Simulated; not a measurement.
# S2F+ (triplet): correlated methods under varied settings

What do other methods and options give for S2F+ (triplet) at this geometry, and how long do they take?

Program: an electronic-structure code, Gaussian basis. Level of theory: the settings change from run to run. These are calculated values, not measurements.

32 further runs of the same task are left out: 16 that didn't finish, 16 set aside as unsound or not needed.

## 1. What is computed

The geometry is a PBE0/def2-TZVP stationary point (not a proven minimum) of the parent state, kept for this charge and spin.

3 atoms, charge 1, spin multiplicity 3.

Atoms are counted from 1 here; the program's logs count them from 0.

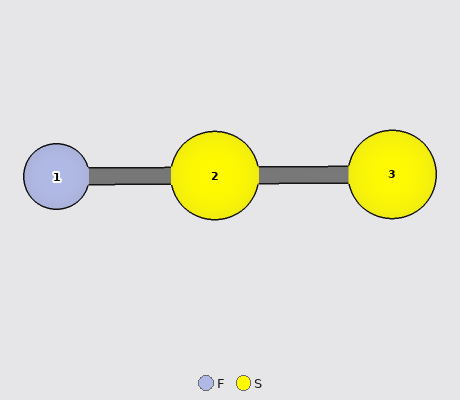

The geometry (fluorine light blue, sulfur yellow); atoms are numbered from 1 in the order of the file.

Coordinates:

```xyz
3
FS2
F     0.0000    0.0000    1.8101
S     0.0000    0.0000    0.0700
S     0.0000    0.0000   -1.8801
```

## 2. HF/def2-mTZVP

Contents of in.yaml:

```yaml
crystal:
  periodic: [false, false, false]
  atoms:
    - {symbol: F, position_ang: [0.000000, 0.000000, 1.810100]}
    - {symbol: S, position_ang: [0.000000, 0.000000, 0.070000]}
    - {symbol: S, position_ang: [0.000000, 0.000000, -1.880100]}
basis:
  gaussian: {orbitals: def2-mTZVP}
total_charge: 1
magnetization: {spin_polarized: false, initial_magnetization: 2}
hamiltonian: {xc: hf}
scf: {lower_state_search: off}
output: {orbitals: {seedname: orbitals}}
```

On the command line:

```
> dft run in.yaml --threads 1 --pin off --events-out ev --progress --plain --max-ram 2393MiB
```

Standard output:

```text
Functional definition: HF
  name "HF"
  cite "Fock, Z. Phys. 61, 126 (1930) doi:10.1007/BF01340294"
  parent pbe
  exchange = exact_x
  correlation = 0
these checks for a lower state are left out or cut short: stability, starts, cluster_reference, orbital_swaps, neighbouring_geometries, increment
532 factors; integrals over basis functions are off by at most 1.3e-3 eV
mean field evaluation 1: about -24320.5809 eV, gradient 5.4e1 eV
mean field evaluation 2: about -24320.5911 eV, gradient 5.4e1 eV
mean field evaluation 4: about -24326.7642 eV, gradient 1.3e1 eV
mean field evaluation 8: about -24327.5418 eV, gradient 1.4e0 eV
mean field evaluation 16: about -24327.6944 eV, gradient 1.8e-1 eV
mean field -24327.69564038 eV, -894.0263248797 hartree, gradient 2.8e-6 eV, S^2 2.000000; 0 other end points of the search recorded, 0 dependent functions left out
reference -24327.69564038 eV, -894.0263248797 hartree; 21, 19 occupied and 42, 44 virtual orbitals, 532 factors
Total energy: -24327.69564038 eV, -894.0263248797 hartree
Checks for a lower state left out: stability, starts, cluster_reference, orbital_swaps, neighbouring_geometries, increment
```

Wall time 0.45 s (1 thread of Arm Neoverse V1, shared host).

## 3. MP2 on UHF/cc-pVDZ

Contents of in.yaml:

```yaml
crystal:
  periodic: [false, false, false]
  atoms:
    - {symbol: F, position_ang: [0.000000, 0.000000, 1.810100]}
    - {symbol: S, position_ang: [0.000000, 0.000000, 0.070000]}
    - {symbol: S, position_ang: [0.000000, 0.000000, -1.880100]}
basis:
  gaussian: {orbitals: cc-pVDZ}
total_charge: 1
magnetization: {spin_polarized: true, initial_magnetization: 2}
correlation: {method: mp2, electrons: outside_noble_gas}
```

The command is unchanged.

Standard output (excerpt; [...] marks lines left out):

```text
Functional definition: HF
  name "HF"
  cite "Fock, Z. Phys. 61, 126 (1930) doi:10.1007/BF01340294"
  parent pbe
[...]
517 factors; integrals over basis functions are off by at most 6.2e-4 eV
[...]
mean field -24327.95385605 eV, -894.0358141306 hartree, gradient 6.4e-6 eV, S^2 2.751138; 14 other end points of the search recorded, 0 dependent functions left out
11 core orbitals not correlated: weight in the atoms' cores, before any rotation towards them, 1.000 or more for the frozen orbitals, at most 0.000 for the correlated occupied ones
reference -24327.95385605 eV, -894.0358141306 hartree; 10, 8 occupied and 29, 31 virtual orbitals, 517 factors
second order -10.45098910 eV of doubles, -0.00000000 eV of singles
Total energy: -24338.40484516 eV, -894.4198808961 hartree
```

It took 4.4 s on 1 thread of Arm Neoverse V1, shared host.

From the report: ⟨S²⟩ of the determinant 2.751 (pure triplet: 2.00). The determinant is far from a pure spin state, so its energy mixes those of several spin states (harmless only where they are near-degenerate, as at dissociation).

## 4. BCCD/6-31G*

Changes to in.yaml since step 3:

```diff
@@ -7,5 +7,7 @@
 basis:
-  gaussian: {orbitals: cc-pVDZ}
+  gaussian: {orbitals: "6-31G*"}
 total_charge: 1
 magnetization: {spin_polarized: true, initial_magnetization: 2}
-correlation: {method: mp2, electrons: outside_noble_gas}
+hamiltonian: {xc: {name: B3LYP}}
+correlation: {method: bccd, electrons: valence}
+accuracy: high
```

The command is unchanged.

Standard output (excerpt; [...] marks lines left out):

```text
Functional definition: B3LYP
  name "B3LYP"
  cite "Stephens, Devlin, Chabalowski & Frisch, J. Phys. Chem. 98, 11623 (1994) doi:10.1021/j100096a001"
  cite "Becke, Phys. Rev. A 38, 3098 (1988) doi:10.1103/PhysRevA.38.3098"
  cite "Lee, Yang & Parr, Phys. Rev. B 37, 785 (1988) doi:10.1103/PhysRevB.37.785"
  cite "Vosko, Wilk & Nusair, Can. J. Phys. 58, 1200 (1980) doi:10.1139/p80-159"
[...]
891 factors; integrals over basis functions are off by at most 4.5e-9 eV
[...]
mean field -24373.86827709 eV, -895.7231379819 hartree, gradient 2.9e-8 eV, S^2 2.038071; 3 other end points of the search recorded, 0 dependent functions left out
11 core orbitals not correlated: weight in the atoms' cores, before any rotation towards them, 1.000 or more for the frozen orbitals, at most 0.000 for the correlated occupied ones
reference -24324.64612296 eV, -893.9142571813 hartree; 10, 8 occupied and 32, 34 virtual orbitals, 891 factors
second order -13.18436443 eV of doubles, -0.61774669 eV of singles
cycle   1  -11.89229061 eV  change     1.9e0 eV  update   2.2e-1
[...]
cycle  33  -13.05142410 eV  change   -1.2e-9 eV  update   2.1e-9
WARN: the results are in doubt because among natural orbitals full CI differs from the method by -0.115 eV
Total energy: -24337.69754706 eV, -894.3938881705 hartree
In doubt: among natural orbitals full CI differs from the method by -0.115 eV
```

It took 15 s on 1 thread of Arm Neoverse V1, shared host.

From the report: ⟨S²⟩ of the determinant 2.038 (pure triplet: 2.00); correlation -13.0514 eV; largest double amplitude 0.18. The program marks this result as in doubt; its last lines say why.

## 5. NEVPT2(6,6)/cc-pVDZ

Contents of in.yaml:

```yaml
crystal:
  periodic: [false, false, false]
  atoms:
    - {symbol: F, position_ang: [0.000000, 0.000000, 1.810100]}
    - {symbol: S, position_ang: [0.000000, 0.000000, 0.070000]}
    - {symbol: S, position_ang: [0.000000, 0.000000, -1.880100]}
basis:
  gaussian: {orbitals: cc-pVDZ}
total_charge: 1
magnetization: {spin_polarized: false, initial_magnetization: 2}
correlation: {method: sc_nevpt2, electrons: valence, active_space: {window: {electrons: 6, orbitals: 6}, states: [{multiplicity: 3, weights: [0.5, 1, 0.5, 0.5]}, {multiplicity: 5, weights: [1]}]}}
scf: {lower_state_search: light}
```

The command is unchanged.

Standard output (excerpt; [...] marks lines left out):

```text
Functional definition: HF
  name "HF"
  cite "Fock, Z. Phys. 61, 126 (1930) doi:10.1007/BF01340294"
  parent pbe
[...]
904 factors; integrals over basis functions are off by at most 1.3e-7 eV
[...]
mean field -24326.58213998 eV, -893.9854044947 hartree, gradient 4.8e-6 eV, S^2 2.000000; 14 other end points of the search recorded, 0 dependent functions left out
reference -24326.58213998 eV, -893.9854044947 hartree; 21, 19 occupied and 29, 31 virtual orbitals, 904 factors
state -24328.13118034 eV, -894.0423306780 hartree
state -24328.12547915 eV, -894.0421211631 hartree
state -24326.76584470 eV, -893.9921555186 hartree
state -24325.63266747 eV, -893.9505120236 hartree
state -24328.13118034 eV, -894.0423306780 hartree; corrected -24339.71445974 eV, -894.4680083443 hartree
state -24328.12547915 eV, -894.0421211631 hartree; corrected -24339.71671712 eV, -894.4680913016 hartree
state -24326.76584470 eV, -893.9921555186 hartree; corrected -24337.97648180 eV, -894.4041388332 hartree
state -24325.63266747 eV, -893.9505120236 hartree; corrected -24337.09403461 eV, -894.3717094972 hartree
state -24326.63290261 eV, -893.9872699869 hartree
state -24326.63290261 eV, -893.9872699869 hartree; corrected -24337.99802676 eV, -894.4049305960 hartree
an earlier search ended where averaged states of different weights were degenerate, so these states were given the mean of their weights and the orbitals were optimised with it; in the result, neighbours among these states lie up to 5.7e-3 eV apart
Total energy: -24338.60190503 eV, -894.4271227130 hartree
```

Run time: 14 s. Hardware: 1 thread of Arm Neoverse V1, shared host.

From the report: 96 determinants; active occupations (of the averaged states) 1.78, 1.50, 1.25, 0.72, 0.72, 0.03.

## 6. NEVPT2(4,7)/cc-pVDZ

Contents of in.yaml:

```yaml
crystal:
  periodic: [false, false, false]
  atoms:
    - {symbol: F, position_ang: [0.000000, 0.000000, 1.810100]}
    - {symbol: S, position_ang: [0.000000, 0.000000, 0.070000]}
    - {symbol: S, position_ang: [0.000000, 0.000000, -1.880100]}
basis:
  gaussian: {orbitals: cc-pVDZ}
total_charge: 1
magnetization: {spin_polarized: false, initial_magnetization: 2}
correlation: {method: sc_nevpt2, electrons: valence, active_space: {window: {electrons: 4, orbitals: 7}, states: [{multiplicity: 3, weights: [1, 0.5]}], root: 0}}
output: {forces: true}
```

Launched as before.

Standard output (excerpt; [...] marks lines left out):

```text
Functional definition: HF
  name "HF"
  cite "Fock, Z. Phys. 61, 126 (1930) doi:10.1007/BF01340294"
  parent pbe
[...]
904 factors; integrals over basis functions are off by at most 1.3e-7 eV
[...]
mean field -24326.58213998 eV, -893.9854044947 hartree, gradient 4.8e-6 eV, S^2 2.000000; 14 other end points of the search recorded, 0 dependent functions left out
reference -24326.58213998 eV, -893.9854044947 hartree; 21, 19 occupied and 29, 31 virtual orbitals, 904 factors
state -24327.83901398 eV, -894.0315937622 hartree
state -24326.91890038 eV, -893.9977802111 hartree
state -24327.83901398 eV, -894.0315937622 hartree; corrected -24339.39386321 eV, -894.4562266394 hartree
state -24326.91890038 eV, -893.9977802111 hartree; corrected -24339.17701324 eV, -894.4482575499 hartree
[...]
Total energy: -24339.39386321 eV, -894.4562266394 hartree
Atom 0 at     0.000000     0.000000     1.810100 Å, force    -0.000000    -0.000000    -4.424636 eV/Å
Atom 1 at     0.000000     0.000000     0.070000 Å, force     0.000000    -0.000000     3.595322 eV/Å
Atom 2 at     0.000000     0.000000    -1.880100 Å, force    -0.000000     0.000000     0.829314 eV/Å
Dipole moment:     0.000000    -0.000000    -0.900984 e Å
```

Wall time 21 s (1 thread of Arm Neoverse V1, shared host).

From the report: 90 determinants; active occupations (of the averaged states) 1.85, 1.00, 0.67, 0.48, 0.01, 0.00, 0.00.

## 7. CCSD(T) on ROHF/6-31G*

Contents of in.yaml:

```yaml
crystal:
  periodic: [false, false, false]
  atoms:
    - {symbol: F, position_ang: [0.000000, 0.000000, 1.810100]}
    - {symbol: S, position_ang: [0.000000, 0.000000, 0.070000]}
    - {symbol: S, position_ang: [0.000000, 0.000000, -1.880100]}
basis:
  gaussian: {orbitals: "6-31G*"}
total_charge: 1
magnetization: {spin_polarized: false, initial_magnetization: 2}
correlation: {method: ccsd_t, electrons: outside_noble_gas}
scf: {lower_state_search: full}
```

Same command.

Standard output (excerpt; [...] marks lines left out):

```text
Functional definition: HF
  name "HF"
  cite "Fock, Z. Phys. 61, 126 (1930) doi:10.1007/BF01340294"
  parent pbe
[...]
463 factors; integrals over basis functions are off by at most 8.6e-4 eV
[...]
mean field -24325.16216927 eV, -893.9332215336 hartree, gradient 2.5e-6 eV, S^2 2.000000; 24 other end points of the search recorded, 0 dependent functions left out
[...]
determinant -24325.16216927 eV, -893.9332215336 hartree, with singles and doubles -24337.88741778 eV, -894.4008657908 hartree
determinant -24324.11820811 eV, -893.8948566685 hartree, with singles and doubles -24336.08681483 eV, -894.3346948528 hartree
determinant -24323.78694109 eV, -893.8826828302 hartree, with singles and doubles -24335.60688516 eV, -894.3170577629 hartree
determinant -24323.51897653 eV, -893.8728353142 hartree, with singles and doubles -24335.98569572 eV, -894.3309787940 hartree
[...]
determinant -24325.01450847 eV, -893.9277950994 hartree, with singles and doubles -24337.87874391 eV, -894.4005470321 hartree
determinant -24325.01450847 eV, -893.9277950994 hartree, with singles and doubles -24337.88080272 eV, -894.4006226920 hartree
determinant -24325.16216927 eV, -893.9332215336 hartree, with singles and doubles -24337.89465123 eV, -894.4011316150 hartree
unrestricted determinant -24326.61744877 eV, -893.9867020686 hartree, S^2 2.7700
11 core orbitals not correlated: weight in the atoms' cores, before any rotation towards them, 1.000 or more for the frozen orbitals, at most 0.000 for the correlated occupied ones
reference -24325.16216927 eV, -893.9332215336 hartree; 10, 8 occupied and 32, 34 virtual orbitals, 463 factors
second order -11.61664307 eV of doubles, -0.29214526 eV of singles
cycle   1  -12.73248120 eV  change    7.5e-7 eV  update   4.7e-6
perturbative correction -0.63457493 eV, -0.0233201985 hartree
Total energy: -24338.52922540 eV, -894.4244517858 hartree
```

It took 32 s on 1 thread of Arm Neoverse V1, shared host.

From the report: correlation -13.3671 eV; T1 0.063; largest double amplitude 0.19.

## 8. MRCISD+Q(2,4)/6-31G

Changes to in.yaml since step 7:

```diff
@@ -7,6 +7,5 @@
 basis:
-  gaussian: {orbitals: "6-31G*"}
+  gaussian: {orbitals: 6-31G}
 total_charge: 1
 magnetization: {spin_polarized: false, initial_magnetization: 2}
-correlation: {method: ccsd_t, electrons: outside_noble_gas}
-scf: {lower_state_search: full}
+correlation: {method: fic_mrcisd_q, electrons: valence, active_space: {window: {electrons: 2, orbitals: 4}}}
```

Same command.

Standard output:

```text
Functional definition: HF
  name "HF"
  cite "Fock, Z. Phys. 61, 126 (1930) doi:10.1007/BF01340294"
  parent pbe
  exchange = exact_x
  correlation = 0
362 factors; integrals over basis functions are off by at most 1.4e-4 eV
mean field evaluation 1: about -24315.2172 eV, gradient 4.9e1 eV
mean field evaluation 2: about -24315.2320 eV, gradient 4.9e1 eV
mean field evaluation 4: about -24321.2948 eV, gradient 1.2e1 eV
mean field evaluation 8: about -24322.2501 eV, gradient 1.6e0 eV
mean field evaluation 16: about -24322.3476 eV, gradient 1.6e-1 eV
mean field evaluation 32: about -24321.4876 eV, gradient 1.6e-1 eV
mean field evaluation 64: about -24321.1828 eV, gradient 2.0e-1 eV
mean field evaluation 96: about -24321.2829 eV, gradient 8.9e-1 eV
mean field evaluation 128: about -24321.6200 eV, gradient 5.6e0 eV
mean field evaluation 160: about -24321.4878 eV, gradient 2.0e-3 eV
mean field evaluation 192: about -24318.5468 eV, gradient 7.6e0 eV
mean field evaluation 224: about -24321.9158 eV, gradient 3.1e0 eV
mean field evaluation 256: about -24322.3448 eV, gradient 7.6e-7 eV
mean field -24322.42985347 eV, -893.8328107801 hartree, gradient 5.4e-6 eV, S^2 2.000000; 23 other end points of the search recorded, 0 dependent functions left out
reference -24322.42985347 eV, -893.8328107801 hartree; 21, 19 occupied and 14, 16 virtual orbitals, 362 factors
state -24322.44147608 eV, -893.8332379030 hartree
contracted CI cycle   1: correlation 0.00000000 eV, 0.0000000000 hartree, residual 2.25e1 eV
contracted CI cycle   2: correlation -5.80528420 eV, -0.2133402595 hartree, residual 5.24e0 eV
contracted CI cycle   3: correlation -6.32062833 eV, -0.2322788067 hartree, residual 2.02e0 eV
contracted CI cycle   4: correlation -6.41402927 eV, -0.2357112279 hartree, residual 1.00e0 eV
contracted CI cycle   5: correlation -6.43965656 eV, -0.2366530136 hartree, residual 5.04e-1 eV
contracted CI cycle   6: correlation -6.44501130 eV, -0.2368497968 hartree, residual 2.15e-1 eV
contracted CI cycle   7: correlation -6.44607409 eV, -0.2368888534 hartree, residual 1.04e-1 eV
contracted CI cycle   8: correlation -6.44630559 eV, -0.2368973610 hartree, residual 4.32e-2 eV
contracted CI cycle   9: correlation -6.44634706 eV, -0.2368988850 hartree, residual 2.02e-2 eV
contracted CI cycle  10: correlation -6.44635543 eV, -0.2368991927 hartree, residual 8.99e-3 eV
contracted CI cycle  11: correlation -6.44635705 eV, -0.2368992520 hartree, residual 3.62e-3 eV
contracted CI cycle  12: correlation -6.44635730 eV, -0.2368992613 hartree, residual 1.55e-3 eV
contracted CI cycle  13: correlation -6.44635735 eV, -0.2368992630 hartree, residual 5.95e-4 eV
contracted CI cycle  14: correlation -6.44635735 eV, -0.2368992632 hartree, residual 2.43e-4 eV
state -24322.44147608 eV, -893.8332379030 hartree; corrected -24329.96965772 eV, -894.1098934755 hartree
state -24322.37524813 eV, -893.8308040706 hartree
contracted CI cycle   1: correlation 0.00000000 eV, 0.0000000000 hartree, residual 2.25e1 eV
contracted CI cycle   2: correlation -6.00666713 eV, -0.2207409457 hartree, residual 4.36e0 eV
contracted CI cycle   3: correlation -6.40731914 eV, -0.2354646353 hartree, residual 1.75e0 eV
contracted CI cycle   4: correlation -6.48135705 eV, -0.2381854785 hartree, residual 8.82e-1 eV
contracted CI cycle   5: correlation -6.50256996 eV, -0.2389650383 hartree, residual 4.44e-1 eV
contracted CI cycle   6: correlation -6.50674105 eV, -0.2391183230 hartree, residual 1.87e-1 eV
contracted CI cycle   7: correlation -6.50762689 eV, -0.2391508771 hartree, residual 9.51e-2 eV
contracted CI cycle   8: correlation -6.50783287 eV, -0.2391584469 hartree, residual 4.06e-2 eV
contracted CI cycle   9: correlation -6.50786479 eV, -0.2391596199 hartree, residual 1.56e-2 eV
contracted CI cycle  10: correlation -6.50787033 eV, -0.2391598233 hartree, residual 6.36e-3 eV
contracted CI cycle  11: correlation -6.50787121 eV, -0.2391598558 hartree, residual 2.71e-3 eV
contracted CI cycle  12: correlation -6.50787137 eV, -0.2391598615 hartree, residual 1.05e-3 eV
state -24322.37524813 eV, -893.8308040706 hartree; corrected -24329.94540945 eV, -894.1090023680 hartree
state -24322.44147608 eV, -893.8332379030 hartree; corrected -24329.96965772 eV, -894.1098934755 hartree
Total energy: -24329.96965772 eV, -894.1098934755 hartree
```

Wall time 14 s (1 thread of Arm Neoverse V1, shared host).

From the report: 8 determinants; active occupations 1.00, 1.00, 0.00, 0.00.

## 9. MP2 on UHF/6-31G*

Contents of in.yaml:

```yaml
crystal:
  periodic: [false, false, false]
  atoms:
    - {symbol: F, position_ang: [0.000000, 0.000000, 1.810100]}
    - {symbol: S, position_ang: [0.000000, 0.000000, 0.070000]}
    - {symbol: S, position_ang: [0.000000, 0.000000, -1.880100]}
basis:
  gaussian: {orbitals: "6-31G*"}
total_charge: 1
magnetization: {spin_polarized: true, initial_magnetization: 2}
correlation: {method: mp2, electrons: outside_noble_gas}
accuracy: high
```

Launched as before.

Standard output (excerpt; [...] marks lines left out):

```text
Functional definition: HF
  name "HF"
  cite "Fock, Z. Phys. 61, 126 (1930) doi:10.1007/BF01340294"
  parent pbe
[...]
891 factors; integrals over basis functions are off by at most 4.5e-9 eV
[...]
mean field -24326.61760954 eV, -893.9867079771 hartree, gradient 2.8e-8 eV, S^2 2.770042; 14 other end points of the search recorded, 0 dependent functions left out
11 core orbitals not correlated: weight in the atoms' cores, before any rotation towards them, 1.000 or more for the frozen orbitals, at most 0.000 for the correlated occupied ones
reference -24326.61760954 eV, -893.9867079771 hartree; 10, 8 occupied and 32, 34 virtual orbitals, 891 factors
second order -9.75118334 eV of doubles, -0.00000000 eV of singles
Total energy: -24336.36879289 eV, -894.3450573554 hartree
```

Wall time 6.5 s (1 thread of Arm Neoverse V1, shared host).

From the report: ⟨S²⟩ of the determinant 2.770 (pure triplet: 2.00). The determinant is far from a pure spin state, so its energy mixes those of several spin states (harmless only where they are near-degenerate, as at dissociation).

## 10. CISDTQ/STO-3G

Contents of in.yaml:

```yaml
crystal:
  periodic: [false, false, false]
  atoms:
    - {symbol: F, position_ang: [0.000000, 0.000000, 1.810100]}
    - {symbol: S, position_ang: [0.000000, 0.000000, 0.070000]}
    - {symbol: S, position_ang: [0.000000, 0.000000, -1.880100]}
basis:
  gaussian: {orbitals: STO-3G}
total_charge: 1
magnetization: {spin_polarized: false, initial_magnetization: 2}
correlation: {active_space: {ras: {orbitals: [8, 2, 2], electrons: 18, max_holes: 4, max_particles: 4}, fixed_orbitals: true}}
```

Same command.

Standard output (excerpt; [...] marks lines left out):

```text
Functional definition: HF
  name "HF"
  cite "Fock, Z. Phys. 61, 126 (1930) doi:10.1007/BF01340294"
  parent pbe
[...]
260 factors; integrals over basis functions are off by at most 2.1e-5 eV
[...]
mean field -24054.34603227 eV, -883.9809120647 hartree, gradient 1.7e-6 eV, S^2 2.000000; 21 other end points of the search recorded, 0 dependent functions left out
reference -24054.34603227 eV, -883.9809120647 hartree; 21, 19 occupied and 2, 4 virtual orbitals, 260 factors
state -24058.71277852 eV, -884.1413870295 hartree
Total energy: -24058.71277852 eV, -884.1413870295 hartree
```

Run time: 1.9 s. Hardware: 1 thread of Arm Neoverse V1, shared host.

From the report: 8,180 determinants.

## 11. The runs in one table

 † marks a result that the program doubts.

| level | correlated | functions | energy (eV) | time |
| --- | --- | --- | --- | --- |
| HF/def2-mTZVP |  | 63 | -24327.6956 | 0.45 s |
| MP2 on UHF/cc-pVDZ | outside noble gas | 50 | -24338.4048 | 4.4 s |
| BCCD/6-31G* (on B3LYP orbitals) † | valence | 53 | -24337.6975 | 15 s |
| NEVPT2(6,6)/cc-pVDZ (mean of several states) | valence | 50 | -24338.6019 | 14 s |
| NEVPT2(4,7)/cc-pVDZ (lowest root of an average) | valence | 50 | -24339.3939 | 21 s |
| CCSD(T) on ROHF/6-31G* | outside noble gas | 53 | -24338.5292 | 32 s |
| MRCISD+Q(2,4)/6-31G | valence | 35 | -24329.9697 | 14 s |
| MP2 on UHF/6-31G* | outside noble gas | 53 | -24336.3688 | 6.5 s |
| CISDTQ/STO-3G | valence | 23 | -24058.7128 | 1.9 s |

## 12. Results

| quantity | value |
| --- | --- |
| runs | 9 |
| quickest | HF/def2-mTZVP, 0.45 s |
| slowest | CCSD(T) on ROHF/6-31G*, 32 s |

In words: Total energies in different bases, with other cores or another treatment of relativity can't be set against each other. CCSD(T) on ROHF/6-31G* took 71 times as long as HF/def2-mTZVP; the jobs differ in more than the method.
